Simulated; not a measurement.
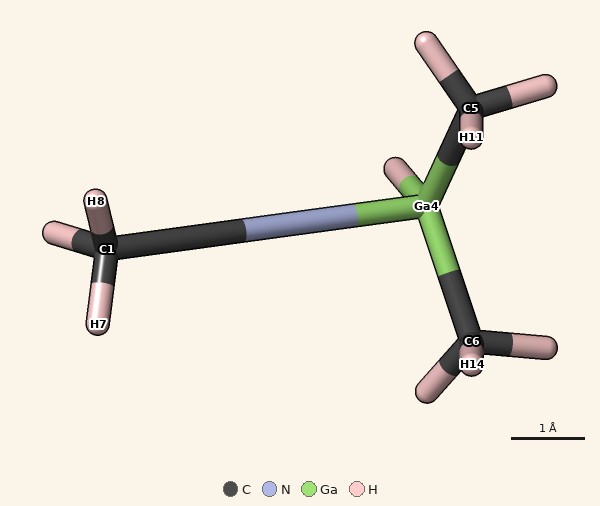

Fig. 1: The input geometry (stick view, seen at a tilt; atoms are numbered from 1 in the order of the input). Sticks mark near contacts. Bond lengths as drawn: C–C 1.44 Å, C–Ga 1.99 Å, C–H 1.09 Å, C–N 1.14 Å, Ga–H 1.59 Å and Ga–N 2.18 Å.

Molecular dynamics of C4H10GaN

- system: C4H10GaN
- method: RKS revPBE-d4/6-31G*

The geometry comes from this level: PBE0-D4/def2-TZVP. Figures and captions count atoms from 1; the log counts them from 0 in places.

**The program's output**
```
Functional definition: revPBE
  name "revPBE"
  cite "Zhang & Yang, Phys. Rev. Lett. 80, 890 (1998) doi:10.1103/PhysRevLett.80.890"
  cite "Perdew, Burke & Ernzerhof, Phys. Rev. Lett. 77, 3865 (1996) doi:10.1103/PhysRevLett.77.3865"
  parameter kappa = 1.245
  parameter beta = 0.06672455060314922
  exchange = pbe_x(kappa = kappa, mu = beta*pi^2/3)
  correlation = pbe_c(beta = beta)
1680 factors; their error is unknown
mean field evaluation 1: about -58148.0639 eV, gradient 9.0e1 eV
mean field evaluation 2: about -58114.5287 eV, gradient 1.4e2 eV
mean field evaluation 4: about -58165.6159 eV, gradient 1.2e1 eV
mean field evaluation 8: about -58165.9307 eV, gradient 2.7e-1 eV
mean field evaluation 16: about -58165.8608 eV, gradient 6.8e-4 eV
mean field -58165.86078395 eV, -2137.5559575737 hartree, gradient 1.8e-5 eV, S^2 0.000000; 0 other end points of the search recorded, 0 dependent functions left out
the calculation of the forces begins
reference -58165.86084378 eV, -2137.5559597725 hartree; 36, 36 occupied and 94, 94 virtual orbitals, 1680 factors
md step     0: t =     0.00 fs  T =   281.2 K  F+E_penalty+E_count = -58166.77898815 eV  E_kin = 0.581670 eV  (30 SCF iters)
these checks for a lower state are left out or cut short: starts, cluster_reference, orbital_swaps, neighbouring_geometries, increment
1680 factors; their error is unknown
mean field -58165.82681135 eV, -2137.5547091036 hartree, gradient 1.5e-5 eV, S^2 0.000000; 0 other end points of the search recorded, 0 dependent functions left out
the calculation of the forces begins
reference -58165.82687109 eV, -2137.5547112992 hartree; 36, 36 occupied and 94, 94 virtual orbitals, 1680 factors
md step     1: t =     0.50 fs  T =   273.1 K  F+E_penalty+E_count = -58166.74435139 eV  E_kin = 0.564906 eV  (32 SCF iters, 3 dispersion substeps)
[... from here on the SCF iterations and repeated set-up lines of each step are left out, up to the last step ...]
md step     2: t =     1.00 fs  T =   248.9 K  F+E_penalty+E_count = -58166.69419045 eV  E_kin = 0.514852 eV  (32 SCF iters, 3 dispersion substeps)
md step     3: t =     1.50 fs  T =   233.0 K  F+E_penalty+E_count = -58166.64140889 eV  E_kin = 0.481917 eV  (32 SCF iters, 3 dispersion substeps)
md step     4: t =     2.00 fs  T =   207.5 K  F+E_penalty+E_count = -58166.59685908 eV  E_kin = 0.429156 eV  (32 SCF iters, 3 dispersion substeps)
md step     5: t =     2.50 fs  T =   200.9 K  F+E_penalty+E_count = -58166.56991182 eV  E_kin = 0.415431 eV  (32 SCF iters, 3 dispersion substeps)
md step     6: t =     3.00 fs  T =   193.9 K  F+E_penalty+E_count = -58166.56376837 eV  E_kin = 0.401047 eV  (32 SCF iters, 3 dispersion substeps)
md step     7: t =     3.50 fs  T =   199.4 K  F+E_penalty+E_count = -58166.57268177 eV  E_kin = 0.412458 eV  (32 SCF iters, 3 dispersion substeps)
md step     8: t =     4.00 fs  T =   217.4 K  F+E_penalty+E_count = -58166.58761459 eV  E_kin = 0.449697 eV  (32 SCF iters, 3 dispersion substeps)
md step     9: t =     4.50 fs  T =   230.2 K  F+E_penalty+E_count = -58166.59846457 eV  E_kin = 0.475991 eV  (32 SCF iters, 3 dispersion substeps)
md step    10: t =     5.00 fs  T =   230.8 K  F+E_penalty+E_count = -58166.59871753 eV  E_kin = 0.477284 eV  (32 SCF iters, 3 dispersion substeps)
md step    11: t =     5.50 fs  T =   225.9 K  F+E_penalty+E_count = -58166.58686850 eV  E_kin = 0.467256 eV  (32 SCF iters, 3 dispersion substeps)
md step    12: t =     6.00 fs  T =   226.6 K  F+E_penalty+E_count = -58166.56357780 eV  E_kin = 0.468644 eV  (31 SCF iters, 3 dispersion substeps)
md step    13: t =     6.50 fs  T =   212.6 K  F+E_penalty+E_count = -58166.53032473 eV  E_kin = 0.439627 eV  (32 SCF iters, 3 dispersion substeps)
md step    14: t =     7.00 fs  T =   193.3 K  F+E_penalty+E_count = -58166.49230648 eV  E_kin = 0.399707 eV  (32 SCF iters, 3 dispersion substeps)
md step    15: t =     7.50 fs  T =   180.3 K  F+E_penalty+E_count = -58166.45765309 eV  E_kin = 0.372852 eV  (32 SCF iters, 3 dispersion substeps)
md step    16: t =     8.00 fs  T =   177.9 K  F+E_penalty+E_count = -58166.43502715 eV  E_kin = 0.367913 eV  (32 SCF iters, 3 dispersion substeps)
md step    17: t =     8.50 fs  T =   178.4 K  F+E_penalty+E_count = -58166.43179792 eV  E_kin = 0.368866 eV  (32 SCF iters, 3 dispersion substeps)
md step    18: t =     9.00 fs  T =   188.9 K  F+E_penalty+E_count = -58166.45145965 eV  E_kin = 0.390755 eV  (31 SCF iters, 3 dispersion substeps)
md step    19: t =     9.50 fs  T =   205.1 K  F+E_penalty+E_count = -58166.48854106 eV  E_kin = 0.424277 eV  (32 SCF iters, 3 dispersion substeps)
md step    20: t =    10.00 fs  T =   231.6 K  F+E_penalty+E_count = -58166.53217350 eV  E_kin = 0.479072 eV  (32 SCF iters, 3 dispersion substeps)
md step    21: t =    10.50 fs  T =   252.3 K  F+E_penalty+E_count = -58166.57087842 eV  E_kin = 0.521895 eV  (32 SCF iters, 3 dispersion substeps)
md step    22: t =    11.00 fs  T =   265.7 K  F+E_penalty+E_count = -58166.59851588 eV  E_kin = 0.549519 eV  (32 SCF iters, 3 dispersion substeps)
md step    23: t =    11.50 fs  T =   271.5 K  F+E_penalty+E_count = -58166.61260487 eV  E_kin = 0.561499 eV  (32 SCF iters, 3 dispersion substeps)
md step    24: t =    12.00 fs  T =   274.1 K  F+E_penalty+E_count = -58166.61451474 eV  E_kin = 0.566791 eV  (32 SCF iters, 3 dispersion substeps)
md step    25: t =    12.50 fs  T =   262.2 K  F+E_penalty+E_count = -58166.60644401 eV  E_kin = 0.542326 eV  (31 SCF iters, 3 dispersion substeps)
md step    26: t =    13.00 fs  T =   263.7 K  F+E_penalty+E_count = -58166.59147297 eV  E_kin = 0.545470 eV  (31 SCF iters, 3 dispersion substeps)
md step    27: t =    13.50 fs  T =   248.5 K  F+E_penalty+E_count = -58166.57072394 eV  E_kin = 0.513956 eV  (31 SCF iters, 3 dispersion substeps)
md step    28: t =    14.00 fs  T =   232.3 K  F+E_penalty+E_count = -58166.54833645 eV  E_kin = 0.480365 eV  (31 SCF iters, 3 dispersion substeps)
md step    29: t =    14.50 fs  T =   224.8 K  F+E_penalty+E_count = -58166.52837289 eV  E_kin = 0.464986 eV  (32 SCF iters, 3 dispersion substeps)
these checks for a lower state are left out or cut short: starts, cluster_reference, orbital_swaps, neighbouring_geometries, increment
1680 factors; their error is unknown
mean field -58165.61592785 eV, -2137.5469592781 hartree, gradient 1.7e-5 eV, S^2 0.000000; 0 other end points of the search recorded, 0 dependent functions left out
the calculation of the forces begins
reference -58165.61598751 eV, -2137.5469614704 hartree; 36, 36 occupied and 94, 94 virtual orbitals, 1680 factors
1680 factors; their error is unknown
mean field evaluation 256: about -58111.6831 eV, gradient 1.5e2 eV
mean field -58165.61592785 eV, -2137.5469592781 hartree, gradient 1.8e-5 eV, S^2 0.000000; 1 other end points of the search recorded, 0 dependent functions left out
the calculation of the forces begins
reference -58165.61598751 eV, -2137.5469614704 hartree; 36, 36 occupied and 94, 94 virtual orbitals, 1680 factors
md step    30: t =    15.00 fs  T =   206.0 K  F+E_penalty+E_count = -58166.51414823 eV  E_kin = 0.425972 eV  (30 SCF iters, 3 dispersion substeps)
```

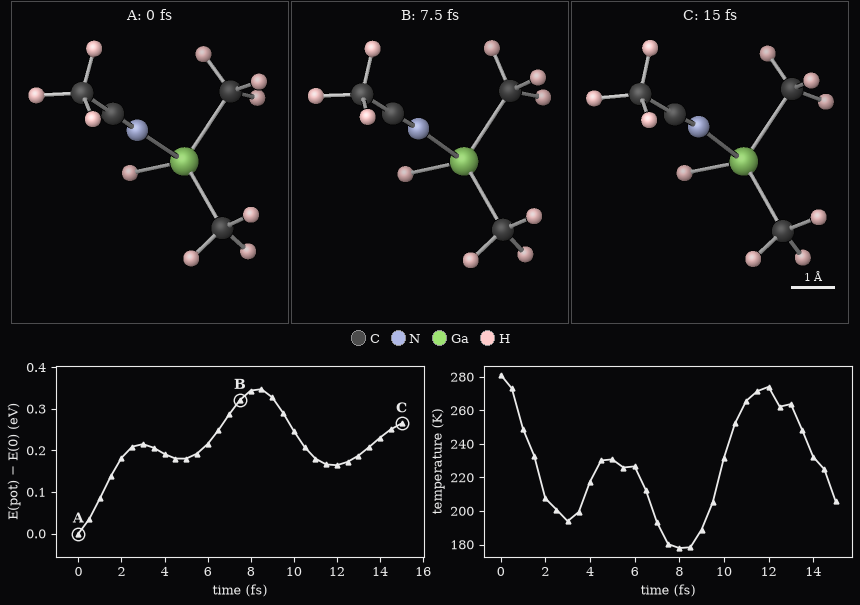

Fig. 2: Frames of the molecular dynamics (ball-and-stick, seen at a tilt) above the curves, on which the letters mark them. The trajectory kept here has 31 frames over 15 fs. The temperature starts at 281 K, ranges from 178 to 281 K and averages 229 K over the second half. The potential energy ends 0.265 eV above its first value. After an unweighted best fit of the last frame on the first, the root-mean-square displacement is 0.16 Å, and H13 has moved furthest (0.34 Å).

```
Total energy: -58166.51420788 eV, -2137.5799704603 hartree
Atom 0 at     0.938950    -1.396297     2.996603 Å, force     0.520763     0.839169    -0.988372 eV/Å
Atom 1 at     0.627136    -0.667620     1.714147 Å, force     0.794431    -2.679237     4.445695 eV/Å
Atom 2 at     0.492500    -0.115623     0.728156 Å, force    -0.690441     1.885244    -3.287809 eV/Å
Atom 3 at     0.047644     1.098947    -1.054811 Å, force    -0.491279    -0.302560    -0.056559 eV/Å
Atom 4 at     0.584396    -0.346777    -2.423154 Å, force     0.132655     1.771308     0.083333 eV/Å
Atom 5 at    -1.980472     1.425780    -0.691416 Å, force    -0.007474    -1.609427     0.128863 eV/Å
Atom 6 at     0.032872    -1.541298     3.608813 Å, force     0.104455     0.021440    -0.078591 eV/Å
Atom 7 at     1.414843    -2.373768     2.740859 Å, force    -0.266355     0.384356     0.188001 eV/Å
Atom 8 at     1.688910    -0.749241     3.533595 Å, force    -0.525664    -0.551930    -0.125398 eV/Å
Atom 9 at     1.061892     2.229697    -0.572710 Å, force     0.045882     0.153664    -0.109814 eV/Å
Atom 10 at     0.019437    -1.206699    -2.102375 Å, force     0.003252    -0.985526     0.042717 eV/Å
Atom 11 at     0.193392    -0.013734    -3.398061 Å, force    -0.092917    -0.091750    -0.136821 eV/Å
Atom 12 at     1.682881    -0.471663    -2.542689 Å, force    -0.418075    -0.287354     0.319221 eV/Å
Atom 13 at    -2.611530     0.459946    -0.811196 Å, force     0.862118     1.191856     0.067640 eV/Å
Atom 14 at    -2.346740     2.149136    -1.419130 Å, force    -0.214855     0.309199    -0.371868 eV/Å
Atom 15 at    -2.205241     1.829670     0.317123 Å, force     0.243505    -0.048451    -0.120238 eV/Å
Dipole moment:     0.212102    -0.754455     1.113823 e Å
```

**Trajectory as extended XYZ (Å, eV, eV/Å), 6 of the 31 frames kept, from step=0 to step=30**
```
16
Properties=species:S:1:pos:R:3:forces:R:3 step=0 time_fs=0.0 energy=-58166.77899 temperature=281.2
C     0.9266   -1.4331    2.9105    0.0081  -0.0249   0.0375
C     0.6574   -0.6716    1.7134    0.4593  -1.3308   2.0752
N     0.4456   -0.0663    0.7657   -0.5403   1.5712  -2.4461
Ga    0.0315    1.0745   -1.0505   -0.0318   0.0686  -0.1193
C     0.5975   -0.2971   -2.3741   -0.0361   0.0966   0.1479
C    -1.9130    1.3682   -0.7575    0.1749  -0.0428   0.0116
H    -0.0006   -1.5927    3.4628   -0.3131  -0.0846   0.2387
H     1.3560   -2.4000    2.6442    0.1603  -0.3665  -0.0472
H     1.6310   -0.8900    3.5422    0.2556   0.1609   0.2651
H     1.0255    2.2711   -0.7396    0.1240   0.1348   0.0537
H    -0.0179   -1.1982   -2.3079   -0.2129  -0.3081   0.0267
H     0.4922    0.0972   -3.3891   -0.0437   0.1547  -0.3438
H     1.6440   -0.5825   -2.2426    0.3647  -0.0959   0.0546
H    -2.4635    0.4241   -0.7333   -0.1852  -0.3267   0.0089
H    -2.3274    1.9677   -1.5734   -0.1246   0.2081  -0.2913
H    -2.1079    1.9063    0.1733   -0.0592   0.1853   0.3278
16
Properties=species:S:1:pos:R:3:forces:R:3 step=6 time_fs=3.0 energy=-58166.56377 temperature=193.9
C     0.9156   -1.4200    2.9132    1.0735  -0.5423   0.1942
C     0.6562   -0.6667    1.7032    0.5724  -2.7621   4.6019
N     0.4559   -0.0806    0.7617   -0.9419   2.8400  -4.5511
Ga    0.0344    1.0770   -1.0525    0.0437   0.1706   0.1853
C     0.5957   -0.2986   -2.3652    0.6490  -0.1611  -0.8463
C    -1.9294    1.3788   -0.7391   -0.2574  -1.8275  -0.0147
H     0.0607   -1.6201    3.5551   -0.6744   0.0934  -0.0840
H     1.3725   -2.3982    2.6476   -0.1190   0.1995   0.0214
H     1.6498   -0.8863    3.5387    0.0956   0.1036  -0.0555
H     1.0458    2.2806   -0.6888   -0.1033  -0.0910  -0.0741
H     0.0269   -1.2168   -2.3146   -0.8227  -0.5914   0.2919
H     0.4323    0.0468   -3.4107    0.0669   0.1750   0.1902
H     1.6395   -0.6807   -2.3411    0.0371   0.5413   0.2128
H    -2.5315    0.3827   -0.7555    0.8084   1.3884   0.0408
H    -2.3038    2.0093   -1.5382   -0.3438   0.3437  -0.5261
H    -2.1162    1.8981    0.2011   -0.0841   0.1199   0.4134
16
Properties=species:S:1:pos:R:3:forces:R:3 step=12 time_fs=6.0 energy=-58166.56358 temperature=226.6
C     0.9127   -1.4107    2.9227    0.7446  -0.8725   1.7053
C     0.6593   -0.6765    1.7262   -0.7928   0.6437  -0.9143
N     0.4643   -0.0801    0.7361    0.1072  -0.2730   0.4851
Ga    0.0377    1.0819   -1.0532    0.0100   0.3211   0.3073
C     0.5951   -0.2995   -2.3690    0.2144  -1.9967  -1.2095
C    -1.9516    1.3798   -0.7230    0.3220   0.4632   0.0547
H     0.0604   -1.6432    3.6280    0.2511   0.4191  -0.9494
H     1.3888   -2.3773    2.6555   -0.1118   0.0827   0.0456
H     1.6665   -0.8578    3.5321   -0.1910  -0.1156  -0.1712
H     1.0553    2.2930   -0.6451   -0.2397  -0.2403  -0.1831
H     0.0201   -1.2842   -2.2831    0.0333   0.9917   0.2202
H     0.3809    0.0023   -3.4266   -0.0391   0.1996   0.3868
H     1.6447   -0.7227   -2.4459   -0.4062   0.8903   0.4909
H    -2.5234    0.4339   -0.7864    0.0178   0.1744   0.1147
H    -2.3064    2.0601   -1.5316   -0.0348  -0.2050   0.1949
H    -2.1416    1.9106    0.2531    0.1149  -0.4826  -0.5778
16
Properties=species:S:1:pos:R:3:forces:R:3 step=18 time_fs=9.0 energy=-58166.45146 temperature=188.9
C     0.9158   -1.4021    2.9468    0.5957  -0.7751   0.9019
C     0.6542   -0.6860    1.7444   -1.3912   2.4557  -4.0814
N     0.4734   -0.0823    0.7158    0.5860  -2.0589   3.5134
Ga    0.0407    1.0872   -1.0526   -0.1888   0.1311   0.1566
C     0.5962   -0.3111   -2.3840   -0.7050  -1.4731  -0.8191
C    -1.9712    1.3856   -0.7074    1.3609   2.3330  -0.5079
H     0.0817   -1.6361    3.6406   -0.1529   0.3268  -0.5164
H     1.3914   -2.3535    2.6686    0.0814  -0.2524   0.0554
H     1.6623   -0.8281    3.5015    0.2807   0.1400   0.3849
H     1.0511    2.2704   -0.6111   -0.1347  -0.0827  -0.1777
H     0.0032   -1.2855   -2.2298    0.4193   1.0573   0.0418
H     0.3290   -0.0242   -3.4274   -0.2063   0.2341   0.2308
H     1.6351   -0.6716   -2.5220    0.1610   0.4152   0.5997
H    -2.5174    0.4905   -0.7925   -1.0161  -1.5439  -0.0647
H    -2.3209    2.1019   -1.5176    0.1702  -0.5852   0.5984
H    -2.1671    1.8964    0.2659    0.1398  -0.3218  -0.3156
16
Properties=species:S:1:pos:R:3:forces:R:3 step=24 time_fs=12.0 energy=-58166.61452 temperature=274.1
C     0.9238   -1.3981    2.9739    1.0528  -0.1265  -0.9228
C     0.6407   -0.6800    1.7346   -0.5967   0.7184  -1.4012
N     0.4841   -0.0969    0.7162    0.1352  -0.9402   1.6653
Ga    0.0443    1.0924   -1.0532   -0.3562  -0.1224   0.0107
C     0.5930   -0.3310   -2.4020   -0.7240   0.9338  -0.3415
C    -1.9794    1.4083   -0.6961    0.4925  -1.3907  -0.8939
H     0.0831   -1.5961    3.6186   -0.7870   0.0514   0.2625
H     1.4088   -2.3556    2.7010   -0.0917   0.0114   0.1182
H     1.6701   -0.7948    3.4920    0.2554   0.1311   0.5084
H     1.0561    2.2412   -0.5856   -0.0147   0.0906  -0.1350
H     0.0111   -1.2193   -2.1674   -0.0718  -0.6139   0.1308
H     0.2640   -0.0259   -3.4110   -0.2800   0.1701  -0.0612
H     1.6403   -0.5648   -2.5592    0.6652  -0.1574   0.4855
H    -2.5813    0.4504   -0.8009    0.5109   0.7868   0.0567
H    -2.3302    2.1150   -1.4531   -0.2022   0.1814  -0.3384
H    -2.1922    1.8498    0.2635    0.0125   0.2761   0.8560
16
Properties=species:S:1:pos:R:3:forces:R:3 step=30 time_fs=15.0 energy=-58166.51415 temperature=206.0
C     0.9389   -1.3963    2.9966    0.5208   0.8392  -0.9884
C     0.6271   -0.6676    1.7141    0.7944  -2.6792   4.4457
N     0.4925   -0.1156    0.7282   -0.6904   1.8852  -3.2878
Ga    0.0476    1.0989   -1.0548   -0.4913  -0.3026  -0.0566
C     0.5844   -0.3468   -2.4232    0.1327   1.7713   0.0833
C    -1.9805    1.4258   -0.6914   -0.0075  -1.6094   0.1289
H     0.0329   -1.5413    3.6088    0.1045   0.0214  -0.0786
H     1.4148   -2.3738    2.7409   -0.2664   0.3844   0.1880
H     1.6889   -0.7492    3.5336   -0.5257  -0.5519  -0.1254
H     1.0619    2.2297   -0.5727    0.0459   0.1537  -0.1098
H     0.0194   -1.2067   -2.1024    0.0033  -0.9855   0.0427
H     0.1934   -0.0137   -3.3981   -0.0929  -0.0917  -0.1368
H     1.6829   -0.4717   -2.5427   -0.4181  -0.2874   0.3192
H    -2.6115    0.4599   -0.8112    0.8621   1.1919   0.0676
H    -2.3467    2.1491   -1.4191   -0.2149   0.3092  -0.3719
H    -2.2052    1.8297    0.3171    0.2435  -0.0485  -0.1202
```

This output came from the following input.

**The input**
```yaml
crystal:
  periodic: [false, false, false]
  atoms:
    - {symbol: C, position_ang: [0.926599, -1.433142, 2.910523]}
    - {symbol: C, position_ang: [0.657379, -0.671627, 1.713368]}
    - {symbol: N, position_ang: [0.445625, -0.066270, 0.765733]}
    - {symbol: Ga, position_ang: [0.031517, 1.074478, -1.050548]}
    - {symbol: C, position_ang: [0.597490, -0.297127, -2.374065]}
    - {symbol: C, position_ang: [-1.912998, 1.368170, -0.757485]}
    - {symbol: H, position_ang: [-0.000572, -1.592744, 3.462823]}
    - {symbol: H, position_ang: [1.356043, -2.400001, 2.644220]}
    - {symbol: H, position_ang: [1.631026, -0.889952, 3.542169]}
    - {symbol: H, position_ang: [1.025512, 2.271114, -0.739551]}
    - {symbol: H, position_ang: [-0.017893, -1.198178, -2.307884]}
    - {symbol: H, position_ang: [0.492244, 0.097181, -3.389134]}
    - {symbol: H, position_ang: [1.643982, -0.582480, -2.242619]}
    - {symbol: H, position_ang: [-2.463494, 0.424073, -0.733264]}
    - {symbol: H, position_ang: [-2.327378, 1.967719, -1.573444]}
    - {symbol: H, position_ang: [-2.107884, 1.906287, 0.173259]}
basis:
  gaussian: {orbitals: "6-31G*"}
hamiltonian: {xc: {name: revPBE}, dispersion: d4}
md: {timestep: 0.5 fs, n_steps: 30, ensemble: nvt_langevin, temperature: 300, initial_velocities: maxwell_boltzmann, friction: 0.01, seed: 95}
```

Launched with:
```bash
dft run in.yaml --threads 4 --pin off --events-out ev --progress --plain --max-ram 11315MiB
```

**Results in brief**

- outcome: finished
- mean temperature over the second half: 229 K
- trajectory: 30 steps, 15 fs
- ensemble: nvt_langevin
- temperature in the input: 300 K
- time step: 0.5 fs
- potential energy (last step): −58166.5142 eV
- mean-field energy (last step): −58165.6160 eV
- dispersion energy (last step): −0.8982 eV
- SCF solution under orbital rotations (last step): stable
- largest force (length of the vector) (last step): 5.251 eV/Å
- dipole moment (last step): 6.54 D
- hardware: 4 threads of Arm Neoverse V1, 23 GiB of memory available, shared host
- wall time: 64 s (CPU time 4 min)
- peak memory: 0.77 GiB

**Notes**

So short a trajectory is not equilibrated. The logged temperature at the start can lie below the typed one, since it is counted over all degrees of freedom.
